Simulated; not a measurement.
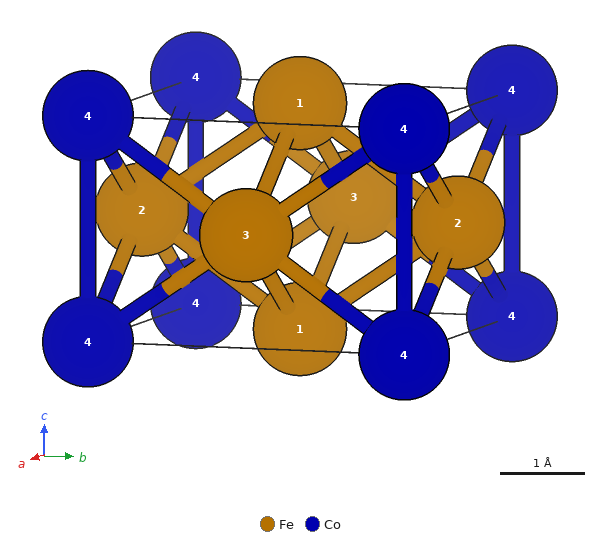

The structure as given in the input (ball-and-stick view of the cell of the calculation, seen slightly off an axis; atoms are numbered from 1 in the order of the input).

Run report: Fe$_{3}$Co, single-point calculation

The run: single-point calculation of Fe$_{3}$Co (P4/mmm, 4 atoms in the cell). Method and program: DFT LDA, scalar-relativistic, plane waves, PAW, PAW set soft_1, spin-polarised.

The structure derives from a Materials Project entry. Figures and captions count atoms from 1; the log counts them from 0 in places.

**Input**
```yaml
crystal:
  lattice:
    - [3.978, 0.0, 0.0]
    - [0.0, 3.978, 0.0]
    - [0.0, 0.0, 2.7101]
  atoms:
    - { symbol: Fe, position: [0.5, 0.5, 0.0], spin: 2.34 }
    - { symbol: Fe, position: [0.5, 0.0, 0.5], spin: 2.66 }
    - { symbol: Fe, position: [0.0, 0.5, 0.5], spin: 2.66 }
    - { symbol: Co, position: [0.0, 0.0, 0.0], spin: 1.9 }
basis:
  ecutwfc: 520.0
kpoints:
  mp_grid: { grid: [10, 10, 14] }
hamiltonian:
  xc: lda
  pseudopotentials: { kind: paw, paw: { folder: soft_1 } }
scf:
  occupations: { method: gaussian, width: 0.15 }
output:
  forces: true
  stress: true
  eigenvalues: true
  populations: true
  write_density: true
  write_potential: true
  elf: true
  volumetric_format: npy
magnetization:
  spin_polarized: true
```

Hardware: 4 threads of Intel Xeon @ 2.50GHz (Skylake/Cascade Lake), 32 GiB of memory available, shared host.

Run as:
```bash
dft run input.yaml --threads 4 --pin off --max-ram 8192MiB --backend cpu --events-out ev --progress --plain --runs-dir out
```

**What the program printed**
```
Warning: [file] the record states the generating functional pbe (its physics header spells it `PBE`), which answers neither for hamiltonian.xc's functional nor for the lda family's — results may be inconsistent (PPs are generated against a specific XC)
Warning: [file] the record states the generating functional pbe (its physics header spells it `PBE`), which answers neither for hamiltonian.xc's functional nor for the lda family's — results may be inconsistent (PPs are generated against a specific XC)
Engine: dft, x86_64-unknown-linux-gnu
Pseudopotentials: kind: paw
Pseudopotential: Fe, paw, valence charge 16, recommended cutoff 420 eV (normal), [file]
Pseudopotential: Co, paw, valence charge 17, recommended cutoff 420 eV (normal), [file]
Functional definition: SPW92
  exchange = slater_x
  correlation = pw_c
Crystal: 4 atoms, lattice volume = 42.886 Å³
Basis set: ecut = 520 eV, 1163 PW (Γ)
Bands: 45, of which v1, the nominal top of the filled ones, is band 33 counted from 1 (32 counted from 0)
Symmetry: 16 space group operations
Space group: P4/mmm (ITA 123), of the structure as read, at distance tolerance 3.5e-5 Å
Magnetic group: BNS 123.339 (UNI 999), of the structure as read, at distance tolerance 3.5e-5 Å
k-points: 168 of 1400
Non-local potential: Fe, projectors of the file, l = 0: 3, l = 1: 2, l = 2: 3, l = 3: 1
Non-local potential: Co, projectors of the file, l = 0: 3, l = 1: 2, l = 2: 3, l = 3: 1
PAW form: soft (Blöchl's): semilocal exchange-correlation on the pseudo side does not see the compensation charge
PAW frozen core: Fe, regenerated for the run's functional, and the local potential with it (the file was generated under x = pbe(κ = 0.804, μ = 0.2195149727645171), c = pbe(β = 0.06672455060314922))
PAW frozen core: Co, regenerated for the run's functional, and the local potential with it (the file was generated under x = pbe(κ = 0.804, μ = 0.2195149727645171), c = pbe(β = 0.06672455060314922))
PAW one-centre angular grid: Fe, 590 points (default); XC on 64 Gauss nodes
PAW one-centre angular grid: Co, 590 points (default); XC on 64 Gauss nodes
Initial density: superposition of atomic densities (chi_scale 0.1, normalization cell)
Starting moments: Σ|m| = 9.56 μB on 4 of 4 sites
Initial wavefunctions: pseudopotential atomic-orbital guess
Functional: x = slater, c = lda
SCF iter   1: F=—  HF=-18322.317374 eV  |F-HF|=—  |Δ(HF+E_count)|=         —  Δρ=8.02e-2 (↑8.02e-2 ↓7.62e-2)  dr2=6.03e0  dr2_m=3.60e-1  M=8.206 μB ∫|m|=8.270 μB  β_m=0.30  ethr=3.10e-3  ⟨swp⟩=5.3  Hψ=47736  notcnv=0  defer=123
Mixer restart at iter 1: flushing history
preconditioner: auto → Kerker (q_TF=auto, 2.924 Å⁻¹)  [metal: Δε(μ)=0.005 eV  Ē_g=8.272 eV  σ=0.150 eV  W_gap=0.02  n_scr=18 (ndim 8)  ℏωp=32.6 eV  f_vac=0.000  D(μ)=4.13/eV (n_scr^D=46)]
spin=Collinear: Kerker preconditioning applied to the charge; magnetization (m = ρ↑ − ρ↓) channel mixes plain (no charge-response kernel on spin).
SCF iter   2: F=—  HF=-18319.940920 eV  |F-HF|=—  |Δ(HF+E_count)|=    2.38e0  Δρ=4.24e-2 (↑1.69e-2 ↓4.24e-2)  dr2=6.08e-1  dr2_m=2.19e-1  M=8.723 μB ∫|m|=8.836 μB  β_m=0.35  ethr=3.10e-3  ⟨swp⟩=2.9  Hψ=27665  notcnv=0  defer=1235
SCF iter   3: F=—  HF=-18320.962116 eV  |F-HF|=—  |Δ(HF+E_count)|=    1.02e0  Δρ=2.09e-2 (↑2.09e-2 ↓2.09e-2)  dr2=4.99e-2  dr2_m=1.41e-1  M=8.836 μB ∫|m|=9.000 μB  β_m=0.63  ethr=9.36e-4  ⟨swp⟩=2.0  Hψ=18865  notcnv=0  defer=1243
SCF iter   4: F=—  HF=-18322.291302 eV  |F-HF|=—  |Δ(HF+E_count)|=    1.33e0  Δρ=2.24e-2 (↑2.24e-2 ↓1.54e-2)  dr2=2.69e-1  dr2_m=3.80e-2  M=8.835 μB ∫|m|=9.051 μB  β_m=0.67  ethr=7.67e-5  ⟨swp⟩=2.6  Hψ=29071  notcnv=0  defer=1247
SCF iter   5: F=—  HF=-18322.514600 eV  |F-HF|=—  |Δ(HF+E_count)|=   2.23e-1  Δρ=1.68e-2 (↑1.68e-2 ↓2.87e-3)  dr2=1.09e-1  dr2_m=2.11e-2  M=8.844 μB ∫|m|=9.078 μB  β_m=0.64  ethr=7.67e-5  ⟨swp⟩=2.3  Hψ=30296  notcnv=0  defer=1247
SCF iter   6: F=—  HF=-18322.553098 eV  |F-HF|=—  |Δ(HF+E_count)|=   3.85e-2  Δρ=2.78e-3 (↑2.78e-3 ↓1.37e-3)  dr2=2.85e-3  dr2_m=1.10e-3  M=8.773 μB ∫|m|=9.011 μB  β_m=0.82  ethr=7.67e-5  ⟨swp⟩=2.1  Hψ=26614  notcnv=0  defer=1240
SCF iter   7: F=—  HF=-18322.555572 eV  |F-HF|=—  |Δ(HF+E_count)|=   2.47e-3  Δρ=1.47e-3 (↑1.47e-3 ↓5.28e-4)  dr2=1.20e-3  dr2_m=1.55e-4  M=8.769 μB ∫|m|=9.011 μB  β_m=0.68  ethr=4.39e-6  ⟨swp⟩=2.0  Hψ=22660  notcnv=0  defer=1229
SCF iter   8: F=—  HF=-18322.555507 eV  |F-HF|=—  |Δ(HF+E_count)|=   6.53e-5  Δρ=4.97e-4 (↑3.80e-4 ↓4.97e-4)  dr2=2.66e-4  dr2_m=1.45e-5  M=8.764 μB ∫|m|=9.006 μB  β_m=0.65  ethr=1.84e-6  ⟨swp⟩=2.0  Hψ=21217  notcnv=0  defer=1231
SCF iter   9: F=—  HF=-18322.555493 eV  |F-HF|=—  |Δ(HF+E_count)|=   1.34e-5  Δρ=2.90e-4 (↑2.90e-4 ↓1.11e-4)  dr2=4.47e-5  dr2_m=6.60e-6  M=8.763 μB ∫|m|=9.005 μB  β_m=0.74  ethr=4.09e-7  ⟨swp⟩=2.1  Hψ=20133  notcnv=0  defer=1229
SCF iter  10: F=—  HF=-18322.555514 eV  |F-HF|=—  |Δ(HF+E_count)|=   2.04e-5  Δρ=1.22e-4 (↑5.45e-5 ↓1.22e-4)  dr2=7.66e-6  dr2_m=7.61e-7  M=8.762 μB ∫|m|=9.004 μB  β_m=0.87  ethr=6.88e-8  ⟨swp⟩=2.0  Hψ=19864  notcnv=0  defer=1229
SCF iter  11: F=—  HF=-18322.555515 eV  |F-HF|=—  |Δ(HF+E_count)|=   1.81e-6  Δρ=5.75e-5 (↑5.75e-5 ↓4.33e-5)  dr2=2.83e-6  dr2_m=2.56e-7  M=8.761 μB ∫|m|=9.003 μB  β_m=0.94  ethr=1.18e-8  ⟨swp⟩=2.0  Hψ=20519  notcnv=0  defer=1229
SCF iter  12: F=—  HF=-18322.555515 eV  |F-HF|=—  |Δ(HF+E_count)|=   1.15e-7  Δρ=3.59e-5 (↑3.59e-5 ↓1.36e-5)  dr2=6.82e-7  dr2_m=6.85e-8  M=8.762 μB ∫|m|=9.004 μB  β_m=0.81  ethr=4.35e-9  ⟨swp⟩=2.3  Hψ=23072  notcnv=0  defer=1229
SCF iter  13: F=—  HF=-18322.555515 eV  |F-HF|=—  |Δ(HF+E_count)|=   1.13e-7  Δρ=1.78e-5 (↑1.62e-5 ↓1.78e-5)  dr2=3.29e-7  dr2_m=1.43e-8  M=8.762 μB ∫|m|=9.004 μB  β_m=0.69  ethr=1.05e-9  ⟨swp⟩=2.1  Hψ=20478  notcnv=0  defer=1229
SCF iter  14: F=—  HF=-18322.555515 eV  |F-HF|=—  |Δ(HF+E_count)|=   1.35e-8  Δρ=4.21e-6 (↑2.88e-6 ↓4.21e-6)  dr2=1.48e-8  dr2_m=6.76e-10  M=8.762 μB ∫|m|=9.004 μB  β_m=0.84  ethr=5.06e-10  ⟨swp⟩=2.1  Hψ=18615  notcnv=0  defer=1229
SCF iter  15: F=-18322.555515 eV  HF=-18322.555515 eV  |F-HF|=1.81e-8  |Δ(HF+E_count)|=   2.76e-9  Δρ=4.32e-6 (↑2.40e-6 ↓4.32e-6)  dr2=1.80e-8  dr2_m=7.10e-10  M=8.762 μB ∫|m|=9.004 μB  ethr=2.27e-11  ⟨swp⟩=10.3  Hψ=96434  notcnv=0
SCF 1 converged in 15 iterations: F = -18322.555515 eV  dr2 = 1.80e-8
  greatest PAW one-centre occupation: 1.002 electrons in one spin orbital (limit 2), on the Co atom at site 3 (counted from 0), in its partial waves of l = 1
```

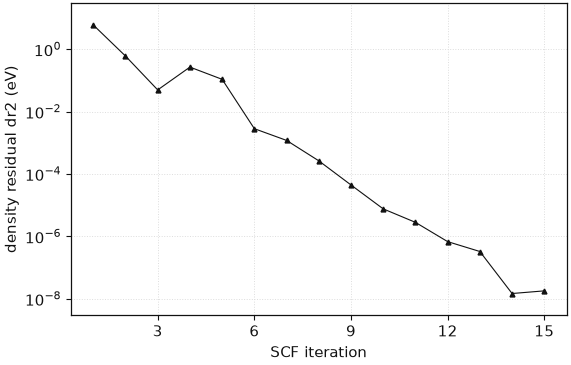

Convergence of the self-consistent field: density residual dr2 against the SCF iteration. The residual comes down, with one marked jump up, by a factor of about 5, at step 4.

```
SCF converged after 15 iterations
Magnetization: 8.7616 μB (36.8808 up, 28.1192 down)
Absolute magnetization: 9.0053 μB (∫|ρ↑−ρ↓|, with the PAW one-centre terms)
Spin contamination: 0.0930 ħ² per cell (⟨S²⟩ above its minimum at these occupations)
Per-site moments (μB) at R_I (Å): [(2.1661875969289035, 0.9927703155361595), (2.444108438496446, 0.9927703155361595), (2.4441084384964435, 0.9927703155361595), (1.7339490404043714, 0.9927703155361595)]
Free energy (F): -18322.555515 eV
Harris-Foulkes:  -18322.555515 eV  (|F-HF|=1.81e-8)
Internal energy: -18322.522621 eV  (E = F + TS)
E sigma→0 (E₀):  -18322.539068 eV
Entropy (-TS):   -0.032894 eV (-8.223 meV/atom)
Fermi energy:    19.350367 eV
--- Per-component energies (eV) ---
  E_band       = -829.842454
  E_kinetic    = 1289.313033
  E_local      = -8784.878214  (includes V_loc(G=0)·N_el)
  E_nonlocal   = 1320.975478
  E_hartree    = 3711.478078
  E_xc         = -424.003838
  E_vxc        = -547.522337  (∫ρ·V_xc dr)
  E_paw        = -5472.372940  (= ΣΔE_a)
  E_vpaw       = -1530.682881  (= ΣTr[D̂ρ^β])
  E_aug_tail   = -0.002613  (compensation charges beyond the density's cutoff)
  E_ewald      = -9964.654466
  E_core_change = 1.622860  (= ΣΔE_core)
  E_smearing   = -0.032894  (= −TS)
  E_closure    = -0.000000  (closes the sum)
  Σ components = -18322.555515   (vs F -18322.555515, Δ=0.00e0)
--- Forces (eV/Å), atoms counted from 1 ---
  atom   1  Fe     0.00000000     0.00000000     0.00000000
  atom   2  Fe     0.00000000     0.00000000     0.00000000
  atom   3  Fe     0.00000000     0.00000000     0.00000000
  atom   4  Co     0.00000000     0.00000000     0.00000000
  max |Σ_I F_I| component: 1.00e-28 eV/Å
--- Stress (GPa, compression-positive) ---
       -5.385145       0.000000       0.000000
        0.000000      -5.385145       0.000000
        0.000000       0.000000       0.009433
  P = ⅓ Tr σ = -3.5870 GPa (-35.870 kbar)
--- Band table (eV; the first three rows and the last of 336) ---
  k-point 0 ↑: bands = ["-76.0958", "-68.2531", "-68.2305", "-67.8495", "-39.7720", "-39.7720", "-39.7294", "-34.7805", "-34.7805", "-34.6874", "-34.6874", "-34.6440", "-34.6002", "-34.1973", "-34.1973", "-34.1873", "10.1420", "13.7904", "13.8798", "13.9313", "14.0297", "15.6324", "15.6324", "16.4571", "16.7124", "16.7124", "17.6784", "17.8727", "17.9517", "18.1559", "18.2332", "18.4270", "19.0686", "19.0686", "19.2161", "19.2161", "19.2804", "19.6426", "19.6426", "26.4024", "26.5222", "28.6669", "28.6669", "30.1625", "34.8396"]
  k-point 1 ↑: bands = ["-76.0955", "-68.2521", "-68.2300", "-67.8495", "-39.7714", "-39.7714", "-39.7327", "-34.7768", "-34.7768", "-34.6859", "-34.6859", "-34.6480", "-34.6055", "-34.2017", "-34.2017", "-34.1944", "10.2584", "13.8695", "13.9630", "13.9825", "14.0869", "15.6137", "15.6137", "16.4909", "16.7034", "16.7034", "17.7003", "17.8497", "17.9710", "18.1835", "18.2359", "18.4006", "18.4321", "18.4321", "19.1162", "19.1162", "19.2444", "20.3731", "20.3731", "26.4146", "26.5339", "28.8964", "28.8964", "29.3355", "34.8691"]
  k-point 2 ↑: bands = ["-76.0946", "-68.2493", "-68.2286", "-67.8495", "-39.7698", "-39.7698", "-39.7421", "-34.7667", "-34.7667", "-34.6809", "-34.6809", "-34.6589", "-34.6203", "-34.2144", "-34.2143", "-34.2143", "10.6019", "14.0922", "14.1339", "14.2008", "14.2493", "15.5633", "15.5633", "16.5909", "16.6807", "16.6807", "17.6878", "17.6878", "17.7626", "17.7658", "18.0267", "18.2434", "18.2649", "18.3379", "18.8250", "18.8250", "19.1384", "21.4264", "21.4264", "26.4588", "26.5761", "27.5876", "29.5488", "29.5488", "34.9600"]
  k-point 167 ↓: bands = ["-74.0272", "-65.4440", "-65.4440", "-65.3823", "-37.8215", "-37.7717", "-37.7717", "-32.2831", "-32.1799", "-32.1799", "-31.9960", "-31.9355", "-31.9177", "-31.7643", "-31.7643", "-31.7191", "15.0497", "15.1330", "15.1330", "15.1698", "16.8864", "17.0615", "17.0615", "17.2309", "19.7595", "19.8502", "19.9451", "19.9451", "20.0484", "20.1219", "20.4956", "20.4956", "20.7350", "21.0454", "21.0454", "21.1313", "21.4467", "21.7949", "21.7949", "22.0710", "28.0133", "28.3468", "28.3468", "28.5714", "37.5893"]
--- Löwdin populations: 4 sites ---
  site symbol       q [e]    m [muB]
     0     Fe     15.8363     2.2297
     1     Fe     15.7737     2.5092
     2     Fe     15.7737     2.5092
     3     Co     16.7328     1.7165
  spilling = 0.013591 (of n_electrons = 65.000000)
```

**File populations.tsv**
```
# site	symbol	l	j	q_up	q_dn
# orbitals = lowdin
# n_electrons = 65.000000
# spilling = 0.013591
0	Fe	0_3S	-	0.991359	0.991596
0	Fe	0_4S	-	0.457087	0.477393
0	Fe	1_3P	-	2.997743	2.996710
0	Fe	2_3D	-	4.586831	2.337577
1	Fe	0_3S	-	0.991581	0.992045
1	Fe	0_4S	-	0.456618	0.482675
1	Fe	1_3P	-	2.997930	2.997340
1	Fe	2_3D	-	4.695336	2.160218
2	Fe	0_3S	-	0.991581	0.992045
2	Fe	0_4S	-	0.456618	0.482675
2	Fe	1_3P	-	2.997930	2.997340
2	Fe	2_3D	-	4.695336	2.160218
3	Co	0_3S	-	0.998740	0.998814
3	Co	0_4S	-	0.445332	0.480357
3	Co	1_3P	-	2.998267	2.997511
3	Co	2_3D	-	4.782330	3.031452
```

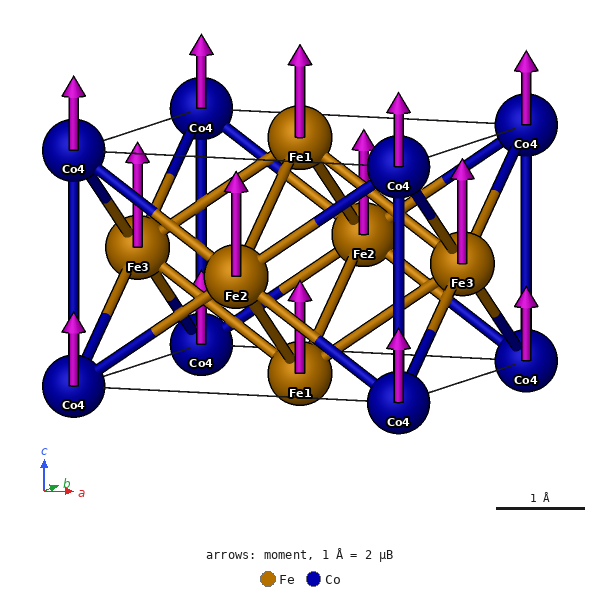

Magnetic moments of the sites as pink arrows (ball-and-stick view of the cell of the calculation, seen slightly off an axis; atoms are numbered from 1 in the order of the input); small moments hardly show. The run is collinear, so the axis drawn is arbitrary. Site moments: Fe2, Fe3 (2.44 μB); Fe1 (2.17 μB); Co4 (1.73 μB). They are counted near the atoms and needn't add up to the moment of the cell.

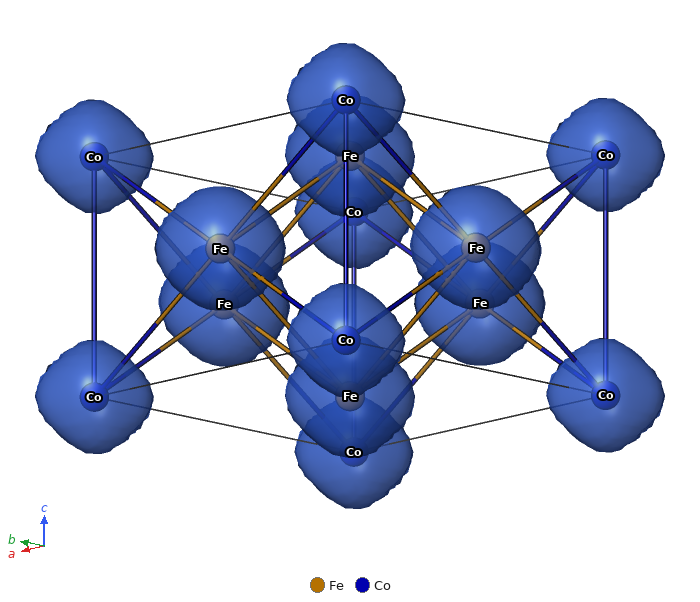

Isosurface of the spin density (up minus down) at +0.5 e/Å³ (blue), seen at an oblique angle. Sticks mark near contacts. The outline is the cell set on symmetry axes. The cell of the calculation (4 atoms) carries 8.8 μB net. Core electrons are frozen (PAW), so the fields are smoothed inside the atomic spheres.

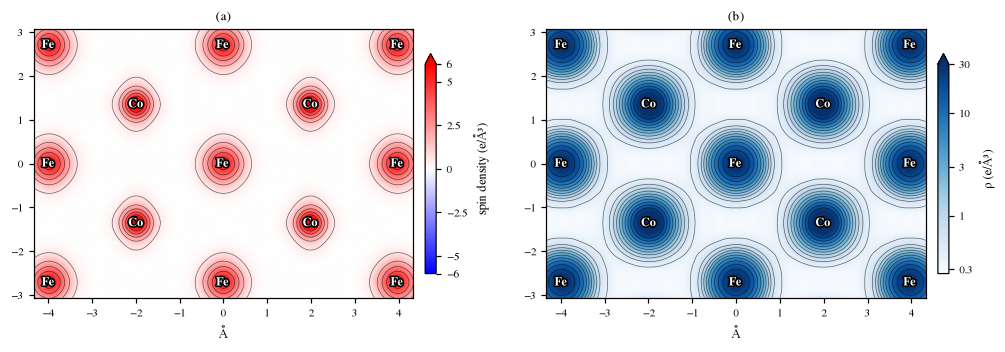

(a) magnetisation density (up minus down); (b) valence charge density (pseudo) on the (010) plane of the conventional cell. Fe–Co (2.41 Å): ρ at the midpoint is about 0.38 e/Å³. Co–Co (2.71 Å): the density is about 0.28 e/Å³ at the midpoint. Away from the nuclei the density in this plane falls to 0.27 e/Å³ at its lowest. The cell of the calculation (4 atoms) carries 8.8 μB net.

**Key numbers**

| quantity | value |
| --- | --- |
| outcome | converged |
| space group (tolerance 0.01 Å) | P4/mmm (123) |
| electrons treated | 65 |
| free energy | −18322.5555 eV |
| Fermi energy | 19.350 eV |
| gap on the k-point mesh | none (metallic) |
| net moment of the cell | 8.76 μB |
| integrated absolute moment | 9.01 μB |
| pressure | −3.59 GPa |
| largest force (length of the vector) | under 0.001 eV/Å |
| wall time | 26 s (CPU time 95 s) |
| peak memory | 0.97 GiB |

**Notes**

The electronic state found may not be the lowest one. Warnings of the run: the PAW datasets were made with another functional.
